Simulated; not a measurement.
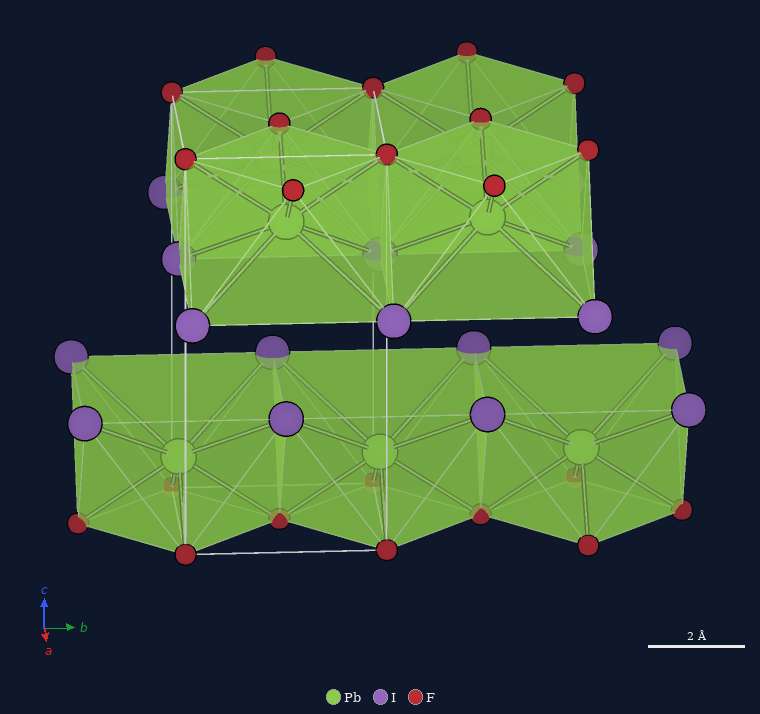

*The structure as given in the input (polyhedral view of the cell of the calculation, repeated 1 × 2 × 1, seen at an oblique angle; polyhedra are completed across the faces of the cell).*

## PbIF: geometry relaxation (part 1 of 2)

PbIF (P4/nmm, 6 atoms in the cell), computed with DFT, LDA, PAW with the program's default frozen-core files, scalar-relativistic, no spin polarisation.

The structure derives from an entry of the Crystallography Open Database. It belongs to a series of runs on one base structure; here: product relaxed, PAW files.

**The input**
```yaml
crystal:
  lattice:
    - [4.2374, 0.0, 0.0]
    - [0.0, 4.2374, 0.0]
    - [0.0, 0.0, 8.8]
  atoms:
    - { symbol: Pb, position: [0.5, 0.0, 0.16392] }
    - { symbol: Pb, position: [0.0, 0.5, 0.83608] }
    - { symbol: I, position: [0.5, 0.0, 0.66297] }
    - { symbol: I, position: [0.0, 0.5, 0.33703] }
    - { symbol: F, position: [0.0, 0.0, 0.0] }
    - { symbol: F, position: [0.5, 0.5, 0.0] }
kpoints:
  mp_grid: { grid: [6, 6, 3] }
scf:
  occupations: { method: fermi_dirac, width: 0.02 }
hamiltonian:
  xc: lda
  pseudopotentials: { kind: paw }
output:
  forces: true
  stress: true
  eigenvalues: true
relax:
  f_tol: 0.005
  max_steps: 50
  cell: {}
```

Hardware: 2 threads of AMD EPYC (Zen 3), 24 GiB of memory available, shared host.

Launch command:
```bash
dft run input.yaml --threads 2 --pin off --max-ram 5120MiB --backend cpu --events-out ev --progress --plain --runs-dir out
```

**The program's output**
```
Engine: dft, x86_64-unknown-linux-gnu
Pseudopotentials: kind: paw
Pseudopotential: Pb, paw, valence charge 14, recommended cutoff 420 eV (normal), Pb.paw
Pseudopotential: I, paw, valence charge 17, recommended cutoff 420 eV (normal), I.paw
Pseudopotential: F, paw, valence charge 7, recommended cutoff 420 eV (normal), F.paw
Functional definition: SPW92
  exchange = slater_x
  correlation = pw_c
Crystal: 6 atoms, lattice volume = 158.009 Å³
Basis set: ecut = 420 eV, 3053 PW (Γ)
Bands: 46, of which v1, the nominal top of the filled ones, is band 38 counted from 1 (37 counted from 0)
Symmetry: 16 space group operations
Space group: P4/nmm (ITA 129), of the structure as read, at distance tolerance 5.4e-5 Å
k-points: 20 of 108
Non-local potential: Pb, projectors of the file, l = 0: 2, l = 1: 2, l = 2: 2, l = 3: 2
Non-local potential: I, projectors of the file, l = 0: 2, l = 1: 2, l = 2: 2, l = 3: 2
Non-local potential: F, projectors of the file, l = 0: 2, l = 1: 2, l = 2: 1
PAW form: soft (Blöchl's): semilocal exchange-correlation on the pseudo side does not see the compensation charge
PAW frozen core: Pb, regenerated for the run's functional, and the local potential with it (the file was generated under x = pbe(κ = 0.804, μ = 0.2195149727645171), c = pbe(β = 0.06672455060314922))
PAW frozen core: I, regenerated for the run's functional, and the local potential with it (the file was generated under x = pbe(κ = 0.804, μ = 0.2195149727645171), c = pbe(β = 0.06672455060314922))
PAW frozen core: F, regenerated for the run's functional, and the local potential with it (the file was generated under x = pbe(κ = 0.804, μ = 0.2195149727645171), c = pbe(β = 0.06672455060314922))
PAW one-centre angular grid: Pb, 590 points (default); XC on 64 Gauss nodes
PAW one-centre angular grid: I, 590 points (default); XC on 64 Gauss nodes
PAW one-centre angular grid: F, 110 points (default); XC on 64 Gauss nodes
Initial density: superposition of atomic densities (neutral atoms: chi_scale 0, normalization atom), corrected by the library's trained network
Initial wavefunctions: pseudopotential atomic-orbital guess
Functional: x = slater, c = lda
SCF iter   1: F=—  HF=-39507.161393 eV  |F-HF|=—  |Δ(HF+E_count)|=         —  Δρ=1.14e-2  dr2=1.59e-1  ethr=1.77e-3  ⟨swp⟩=9.0  Hψ=4344  notcnv=0  defer=1
preconditioner: auto → Resta (q_TF=auto, 2.415 Å⁻¹)  ε∞=3.3  [insulator: Δε(μ)=1.664 eV  Ē_g=14.638 eV  σ=0.020 eV  W_gap=1.00  n_scr=38 (ndim 8)  ℏωp=22.1 eV  f_vac=0.026  D(μ)=0.00/eV (n_scr^D=0)  ε∞_Penn≈3.3]
SCF iter   2: F=—  HF=-39507.124212 eV  |F-HF|=—  |Δ(HF+E_count)|=   3.72e-2  Δρ=4.87e-3  dr2=2.72e-2  ethr=2.09e-4  ⟨swp⟩=2.4  Hψ=1771  notcnv=0  defer=38
SCF iter   3: F=—  HF=-39507.118934 eV  |F-HF|=—  |Δ(HF+E_count)|=   5.28e-3  Δρ=1.70e-3  dr2=3.34e-3  ethr=3.58e-5  ⟨swp⟩=2.5  Hψ=1586  notcnv=0  defer=38
SCF iter   4: F=—  HF=-39507.118295 eV  |F-HF|=—  |Δ(HF+E_count)|=   6.39e-4  Δρ=5.82e-4  dr2=5.07e-4  ethr=4.39e-6  ⟨swp⟩=2.0  Hψ=1334  notcnv=0  defer=38
SCF iter   5: F=—  HF=-39507.118222 eV  |F-HF|=—  |Δ(HF+E_count)|=   7.27e-5  Δρ=1.19e-4  dr2=2.26e-5  ethr=6.67e-7  ⟨swp⟩=2.1  Hψ=1233  notcnv=0  defer=38
SCF iter   6: F=—  HF=-39507.118223 eV  |F-HF|=—  |Δ(HF+E_count)|=   9.82e-7  Δρ=2.24e-5  dr2=8.37e-7  ethr=2.97e-8  ⟨swp⟩=2.6  Hψ=1408  notcnv=0  defer=38
SCF iter   7: F=-39507.118223 eV  HF=-39507.118223 eV  |F-HF|=3.00e-8  |Δ(HF+E_count)|=   1.69e-7  Δρ=6.86e-6  dr2=7.00e-8  ethr=1.32e-10  ⟨swp⟩=11.6  Hψ=4539  notcnv=0
SCF 1 converged in 7 iterations: F = -39507.118223 eV  dr2 = 7.00e-8
  greatest PAW one-centre occupation: 1.000 electrons in one spin orbital (limit 2), on the I atom at site 3 (counted from 0), in its partial waves of l = 2
relax step   1: F+E_penalty+E_count = -39507.11822316 eV  Δ(F+E_penalty+E_count) = +0.000e0 eV  max|allowed force component| = 2.655e-1 eV/Å  Δτ_max = 0.0000 Å  P = -3.038 GPa  Ω = 158.009 Å³  (7 SCF iters, dr2 threshold 1.00e-7 eV, accepted)
Crystal: 6 atoms, lattice volume = 145.188 Å³
Basis set: ecut = 420 eV, 2813 PW (Γ)
Initial density: handed on by an earlier stage of this run
Initial wavefunctions: those handed on with the density
iter 1 solved again at ethr=4.35e-4 eV; its pass at ethr=3.10e-3 eV (dr2=3.30e-1 eV) is discarded
SCF iter   1: F=—  HF=-39507.252932 eV  |F-HF|=—  |Δ(HF+E_count)|=         —  Δρ=8.42e-3  dr2=3.29e-1  ethr=4.35e-4  ⟨swp⟩=1.9  Hψ=4587  notcnv=0
preconditioner: auto → Resta (q_TF=auto, 2.449 Å⁻¹)  ε∞=3.3  [insulator: Δε(μ)=1.816 eV  Ē_g=15.087 eV  σ=0.020 eV  W_gap=1.00  n_scr=38 (ndim 8)  ℏωp=23.1 eV  f_vac=0.011  D(μ)=0.00/eV (n_scr^D=0)  ε∞_Penn≈3.3]
SCF iter   2: F=—  HF=-39507.190210 eV  |F-HF|=—  |Δ(HF+E_count)|=   6.27e-2  Δρ=7.10e-3  dr2=3.94e-2  ethr=4.33e-4  ⟨swp⟩=3.5  Hψ=1435  notcnv=0
SCF iter   3: F=—  HF=-39507.180009 eV  |F-HF|=—  |Δ(HF+E_count)|=   1.02e-2  Δρ=2.09e-3  dr2=1.14e-2  ethr=5.18e-5  ⟨swp⟩=2.9  Hψ=1796  notcnv=0  defer=37
SCF iter   4: F=—  HF=-39507.176390 eV  |F-HF|=—  |Δ(HF+E_count)|=   3.62e-3  Δρ=1.15e-3  dr2=2.65e-3  ethr=1.50e-5  ⟨swp⟩=2.3  Hψ=1136  notcnv=0  defer=37
SCF iter   5: F=—  HF=-39507.175497 eV  |F-HF|=—  |Δ(HF+E_count)|=   8.93e-4  Δρ=2.09e-4  dr2=1.11e-4  ethr=3.49e-6  ⟨swp⟩=2.0  Hψ=1502  notcnv=0  defer=37
SCF iter   6: F=—  HF=-39507.175472 eV  |F-HF|=—  |Δ(HF+E_count)|=   2.59e-5  Δρ=4.55e-5  dr2=2.88e-6  ethr=1.46e-7  ⟨swp⟩=2.0  Hψ=1215  notcnv=0  defer=37
SCF iter   7: F=-39507.175472 eV  HF=-39507.175472 eV  |F-HF|=6.72e-9  |Δ(HF+E_count)|=   2.04e-7  Δρ=8.05e-6  dr2=1.05e-7  ethr=7.89e-10  ⟨swp⟩=10.5  Hψ=4381  notcnv=0
SCF 2 converged in 7 iterations: F = -39507.175472 eV  dr2 = 1.05e-7
relax step   2: F+E_penalty+E_count = -39507.17547173 eV  Δ(F+E_penalty+E_count) = -5.725e-2 eV  max|allowed force component| = 5.360e-1 eV/Å  Δτ_max = 0.0578 Å  P = +2.458 GPa  Ω = 145.188 Å³  energy of the carried Pulay correction = +1.996e-2 eV  (7 SCF iters, dr2 threshold 6.00e-7 eV, accepted)
Crystal: 6 atoms, lattice volume = 149.163 Å³
Basis set: ecut = 420 eV, 2893 PW (Γ)
iter 1 solved again at ethr=4.05e-5 eV; its pass at ethr=3.10e-3 eV (dr2=3.08e-2 eV) is discarded
SCF iter   1: F=—  HF=-39507.237373 eV  |F-HF|=—  |Δ(HF+E_count)|=         —  Δρ=3.57e-3  dr2=3.06e-2  ethr=4.05e-5  ⟨swp⟩=3.1  Hψ=4613  notcnv=0
preconditioner: auto → Resta (q_TF=auto, 2.438 Å⁻¹)  ε∞=3.5  [insulator: Δε(μ)=1.682 eV  Ē_g=13.969 eV  σ=0.020 eV  W_gap=1.00  n_scr=38 (ndim 8)  ℏωp=21.9 eV  f_vac=0.006  D(μ)=0.00/eV (n_scr^D=0)  ε∞_Penn≈3.5]
SCF iter   2: F=—  HF=-39507.230637 eV  |F-HF|=—  |Δ(HF+E_count)|=   6.74e-3  Δρ=2.01e-3  dr2=1.10e-2  ethr=4.03e-5  ⟨swp⟩=2.3  Hψ=1086  notcnv=0
SCF iter   3: F=—  HF=-39507.226836 eV  |F-HF|=—  |Δ(HF+E_count)|=   3.80e-3  Δρ=3.84e-4  dr2=2.28e-4  ethr=1.45e-5  ⟨swp⟩=3.0  Hψ=1386  notcnv=0
SCF iter   4: F=—  HF=-39507.226810 eV  |F-HF|=—  |Δ(HF+E_count)|=   2.55e-5  Δρ=1.11e-4  dr2=1.19e-5  ethr=3.00e-7  ⟨swp⟩=2.5  Hψ=1492  notcnv=0
SCF iter   5: F=—  HF=-39507.226812 eV  |F-HF|=—  |Δ(HF+E_count)|=   1.24e-6  Δρ=2.17e-5  dr2=1.20e-6  ethr=1.56e-8  ⟨swp⟩=2.1  Hψ=1493  notcnv=0
SCF iter   6: F=-39507.226812 eV  HF=-39507.226812 eV  |F-HF|=1.47e-8  |Δ(HF+E_count)|=   1.74e-7  Δρ=5.79e-6  dr2=3.98e-8  ethr=7.89e-10  ⟨swp⟩=7.1  Hψ=3884  notcnv=0
SCF 3 converged in 6 iterations: F = -39507.226812 eV  dr2 = 3.98e-8
relax step   3: F+E_penalty+E_count = -39507.22681154 eV  Δ(F+E_penalty+E_count) = -5.134e-2 eV  max|allowed force component| = 7.070e-2 eV/Å  Δτ_max = 0.0617 Å  P = -0.203 GPa  Ω = 149.163 Å³  energy of the carried Pulay correction = +1.359e-2 eV  (6 SCF iters, dr2 threshold 6.00e-7 eV, accepted)
Crystal: 6 atoms, lattice volume = 148.873 Å³
iter 1 solved again at ethr=5.83e-7 eV; its pass at ethr=3.10e-3 eV (dr2=4.43e-4 eV) is discarded
SCF iter   1: F=—  HF=-39507.228138 eV  |F-HF|=—  |Δ(HF+E_count)|=         —  Δρ=3.77e-4  dr2=4.02e-4  ethr=5.83e-7  ⟨swp⟩=2.9  Hψ=4392  notcnv=0
preconditioner: auto → Resta (q_TF=auto, 2.439 Å⁻¹)  ε∞=3.3  [insulator: Δε(μ)=1.725 eV  Ē_g=14.949 eV  σ=0.020 eV  W_gap=1.00  n_scr=38 (ndim 8)  ℏωp=22.8 eV  f_vac=0.006  D(μ)=0.00/eV (n_scr^D=0)  ε∞_Penn≈3.3]
SCF iter   2: F=—  HF=-39507.228062 eV  |F-HF|=—  |Δ(HF+E_count)|=   7.62e-5  Δρ=2.13e-4  dr2=1.31e-4  ethr=5.29e-7  ⟨swp⟩=1.0  Hψ=920  notcnv=0
SCF iter   3: F=—  HF=-39507.228017 eV  |F-HF|=—  |Δ(HF+E_count)|=   4.49e-5  Δρ=4.65e-5  dr2=3.46e-6  ethr=1.72e-7  ⟨swp⟩=2.0  Hψ=1131  notcnv=0
iter 4 did not close the SCF: its close was put off for the readings that it lacked (scf_convergence_deferred on its scf_iter line)
SCF iter   4: F=-39507.228017 eV  HF=-39507.228017 eV  |F-HF|=8.23e-8  |Δ(HF+E_count)|=   7.32e-7  Δρ=1.45e-5  dr2=2.13e-7  ethr=4.55e-9  ⟨swp⟩=2.0  Hψ=1429  notcnv=0
iter 5 did not close the SCF: its close was put off for the readings that it lacked (scf_convergence_deferred on its scf_iter line)
SCF iter   5: F=-39507.228017 eV  HF=-39507.228017 eV  |F-HF|=1.32e-9  |Δ(HF+E_count)|=   2.21e-8  Δρ=2.30e-6  dr2=7.10e-9  ethr=2.81e-10  ⟨swp⟩=2.0  Hψ=1453  notcnv=0
SCF iter   6: F=-39507.228017 eV  HF=-39507.228017 eV  |F-HF|=1.46e-11  |Δ(HF+E_count)|=   1.20e-9  Δρ=5.47e-7  dr2=4.32e-10  ethr=9.34e-12  ⟨swp⟩=2.8  Hψ=2952  notcnv=0
SCF 4 converged in 6 iterations: F = -39507.228017 eV  dr2 = 4.32e-10
relax step   4: F+E_penalty+E_count = -39507.22801659 eV  Δ(F+E_penalty+E_count) = -1.205e-3 eV  max|allowed force component| = 1.778e-3 eV/Å  Δτ_max = 0.0073 Å  P = -0.026 GPa  Ω = 148.873 Å³  energy of the carried Pulay correction = +1.405e-2 eV  (6 SCF iters, dr2 threshold 3.12e-7 eV, accepted)
Initial wavefunctions: pseudopotential atomic-orbital guess (no wavefunctions were taken with the density)
iter 1 solved again at ethr=1.49e-7 eV; its pass at ethr=3.10e-3 eV (dr2=1.13e-4 eV) is discarded
SCF iter   1: F=—  HF=-39507.218014 eV  |F-HF|=—  |Δ(HF+E_count)|=         —  Δρ=3.33e-4  dr2=2.42e-5  ethr=1.49e-7  ⟨swp⟩=3.5  Hψ=6940  notcnv=0
preconditioner: auto → Resta (q_TF=auto, 2.439 Å⁻¹)  ε∞=3.3  [insulator: Δε(μ)=1.719 eV  Ē_g=14.951 eV  σ=0.020 eV  W_gap=1.00  n_scr=38 (ndim 8)  ℏωp=22.8 eV  f_vac=0.006  D(μ)=0.00/eV (n_scr^D=0)  ε∞_Penn≈3.3]
SCF iter   2: F=—  HF=-39507.218010 eV  |F-HF|=—  |Δ(HF+E_count)|=   4.03e-6  Δρ=1.43e-4  dr2=3.87e-6  ethr=3.18e-8  ⟨swp⟩=2.0  Hψ=1376  notcnv=0
SCF iter   3: F=—  HF=-39507.218007 eV  |F-HF|=—  |Δ(HF+E_count)|=   2.66e-6  Δρ=3.03e-5  dr2=2.44e-7  ethr=5.10e-9  ⟨swp⟩=2.0  Hψ=1360  notcnv=0
SCF iter   4: F=—  HF=-39507.218007 eV  |F-HF|=—  |Δ(HF+E_count)|=   1.42e-8  Δρ=1.09e-6  dr2=1.57e-9  ethr=3.20e-10  ⟨swp⟩=2.0  Hψ=998  notcnv=0
SCF iter   5: F=—  HF=-39507.218007 eV  |F-HF|=—  |Δ(HF+E_count)|=  4.95e-10  Δρ=3.33e-7  dr2=1.49e-10  ethr=2.06e-12  ⟨swp⟩=2.0  Hψ=1675  notcnv=0
SCF iter   6: F=-39507.218007 eV  HF=-39507.218007 eV  |F-HF|=7.28e-12  |Δ(HF+E_count)|=  4.37e-11  Δρ=9.04e-8  dr2=1.42e-11  ethr=1.00e-12  ⟨swp⟩=5.3  Hψ=3453  notcnv=0
SCF 5 converged in 6 iterations: F = -39507.218007 eV  dr2 = 1.42e-11
relax step   5: F+E_penalty+E_count = -39507.21800724 eV  Δ(F+E_penalty+E_count) = +1.001e-2 eV  max|allowed force component| = 1.885e-3 eV/Å  Δτ_max = 0.0000 Å  P = -0.150 GPa  Ω = 148.873 Å³  stress off target by 1.74e-1 GPa  SCF on the basis re-selected at this cell (its energy is not comparable with the rows above)  (6 SCF iters)
basis re-selected at this cell: Δ(F+E_penalty+E_count) = +1.001e-2 eV, ΔP = -0.124 GPa vs the last step (what re-selecting the basis moved, of the pressure what is left beyond the Pulay correction that the steps carried, after the strain that the cell walked since its last selection, with what the two solves' SCF thresholds leave and, on support functions, any second-order correction that the steps lacked; it is no measure of the basis error at this ecutwfc). This SCF's stress stands 1.74e-1 GPa from its target on what of the cell is left free (relax.cell.stress_tol is 5.00e-2 GPa) and its largest allowed force component is 1.89e-3 eV/Å (relax.f_tol is 5.00e-3 eV/Å): not within both, so this SCF does not close the relaxation
Crystal: 6 atoms, lattice volume = 148.310 Å³
iter 1 solved again at ethr=1.92e-6 eV; its pass at ethr=3.10e-3 eV (dr2=1.46e-3 eV) is discarded
SCF iter   1: F=—  HF=-39507.219394 eV  |F-HF|=—  |Δ(HF+E_count)|=         —  Δρ=5.11e-4  dr2=1.41e-3  ethr=1.92e-6  ⟨swp⟩=2.9  Hψ=4306  notcnv=0
preconditioner: auto → Resta (q_TF=auto, 2.441 Å⁻¹)  ε∞=3.3  [insulator: Δε(μ)=1.724 eV  Ē_g=14.957 eV  σ=0.020 eV  W_gap=1.00  n_scr=38 (ndim 8)  ℏωp=22.8 eV  f_vac=0.006  D(μ)=0.00/eV (n_scr^D=0)  ε∞_Penn≈3.3]
SCF iter   2: F=—  HF=-39507.219162 eV  |F-HF|=—  |Δ(HF+E_count)|=   2.32e-4  Δρ=1.88e-4  dr2=1.67e-4  ethr=1.86e-6  ⟨swp⟩=1.4  Hψ=938  notcnv=0
SCF iter   3: F=—  HF=-39507.219127 eV  |F-HF|=—  |Δ(HF+E_count)|=   3.54e-5  Δρ=5.69e-5  dr2=1.14e-5  ethr=2.20e-7  ⟨swp⟩=1.8  Hψ=994  notcnv=0
SCF iter   4: F=—  HF=-39507.219126 eV  |F-HF|=—  |Δ(HF+E_count)|=   1.53e-6  Δρ=1.61e-5  dr2=5.35e-7  ethr=1.50e-8  ⟨swp⟩=2.1  Hψ=1315  notcnv=0
iter 5 did not close the SCF: its close was put off for the readings that it lacked (scf_convergence_deferred on its scf_iter line)
SCF iter   5: F=-39507.219125 eV  HF=-39507.219125 eV  |F-HF|=3.35e-9  |Δ(HF+E_count)|=   2.14e-7  Δρ=3.76e-6  dr2=1.36e-8  ethr=7.04e-10  ⟨swp⟩=2.1  Hψ=1555  notcnv=0
SCF iter   6: F=-39507.219125 eV  HF=-39507.219125 eV  |F-HF|=3.57e-10  |Δ(HF+E_count)|=  3.93e-10  Δρ=1.02e-6  dr2=1.16e-9  ethr=1.80e-11  ⟨swp⟩=3.3  Hψ=3669  notcnv=0
SCF 6 converged in 6 iterations: F = -39507.219125 eV  dr2 = 1.16e-9
relax step   6: F+E_penalty+E_count = -39507.21912537 eV  Δ(F+E_penalty+E_count) = -1.118e-3 eV  max|allowed force component| = 2.347e-3 eV/Å  Δτ_max = 0.0045 Å  P = +0.014 GPa  Ω = 148.310 Å³  energy of the carried Pulay correction = +8.666e-4 eV  (6 SCF iters, dr2 threshold 7.57e-8 eV, accepted)
iter 1 solved again at ethr=1.36e-7 eV; its pass at ethr=3.10e-3 eV (dr2=1.03e-4 eV) is discarded
SCF iter   1: F=—  HF=-39507.218151 eV  |F-HF|=—  |Δ(HF+E_count)|=         —  Δρ=2.93e-5  dr2=1.96e-7  ethr=1.36e-7  ⟨swp⟩=3.6  Hψ=6930  notcnv=0
preconditioner: auto → Resta (q_TF=auto, 2.441 Å⁻¹)  ε∞=3.3  [insulator: Δε(μ)=1.718 eV  Ē_g=14.962 eV  σ=0.020 eV  W_gap=1.00  n_scr=38 (ndim 8)  ℏωp=22.8 eV  f_vac=0.006  D(μ)=0.00/eV (n_scr^D=0)  ε∞_Penn≈3.3]
SCF iter   2: F=—  HF=-39507.218154 eV  |F-HF|=—  |Δ(HF+E_count)|=   2.55e-6  Δρ=1.24e-5  dr2=2.96e-8  ethr=2.57e-10  ⟨swp⟩=2.4  Hψ=1603  notcnv=0
SCF iter   3: F=—  HF=-39507.218154 eV  |F-HF|=—  |Δ(HF+E_count)|=   1.24e-9  Δρ=2.71e-6  dr2=2.15e-9  ethr=3.89e-11  ⟨swp⟩=2.0  Hψ=1360  notcnv=0
iter 4 did not close the SCF: its close was put off for the readings that it lacked (scf_convergence_deferred on its scf_iter line)
SCF iter   4: F=-39507.218154 eV  HF=-39507.218154 eV  |F-HF|=1.46e-11  |Δ(HF+E_count)|=  7.28e-12  Δρ=1.37e-7  dr2=1.69e-11  ethr=2.83e-12  ⟨swp⟩=2.2  Hψ=1255  notcnv=0
iter 5 did not close the SCF: its close was put off for the readings that it lacked (scf_convergence_deferred on its scf_iter line)
SCF iter   5: F=-39507.218154 eV  HF=-39507.218154 eV  |F-HF|=2.91e-11  |Δ(HF+E_count)|=  2.18e-11  Δρ=3.34e-8  dr2=1.37e-12  ethr=1.00e-12  ⟨swp⟩=1.0  Hψ=920  notcnv=0
iter 6 did not close the SCF: its close was put off for the readings that it lacked (scf_convergence_deferred on its scf_iter line)
SCF iter   6: F=-39507.218154 eV  HF=-39507.218154 eV  |F-HF|=0.00e0  |Δ(HF+E_count)|=  1.46e-11  Δρ=9.29e-9  dr2=1.41e-13  ethr=1.00e-12  ⟨swp⟩=1.0  Hψ=920  notcnv=0
iter 7 did not close the SCF: its close was put off for the readings that it lacked (scf_convergence_deferred on its scf_iter line)
SCF iter   7: F=-39507.218154 eV  HF=-39507.218154 eV  |F-HF|=7.28e-12  |Δ(HF+E_count)|=    0.00e0  Δρ=2.68e-9  dr2=1.13e-14  ethr=1.00e-12  ⟨swp⟩=1.0  Hψ=920  notcnv=0
SCF iter   8: F=-39507.218154 eV  HF=-39507.218154 eV  |F-HF|=0.00e0  |Δ(HF+E_count)|=    0.00e0  Δρ=6.20e-10  dr2=7.85e-16  ethr=1.00e-12  ⟨swp⟩=2.9  Hψ=2793  notcnv=0
SCF 7 converged in 8 iterations: F = -39507.218154 eV  dr2 = 7.85e-16
relax step   7: F+E_penalty+E_count = -39507.21815352 eV  Δ(F+E_penalty+E_count) = +9.719e-4 eV  max|allowed force component| = 2.357e-3 eV/Å  Δτ_max = 0.0000 Å  P = +0.008 GPa  Ω = 148.310 Å³  stress off target by 1.27e-2 GPa  SCF on the basis re-selected at this cell (its energy is not comparable with the rows above)  (8 SCF iters)
```

The run behind this (6 atoms in its input) took 25 s of wall time on 2 threads of AMD EPYC 7B13 (Zen 3). The machine was shared, so the time is rough. The program was a development build.
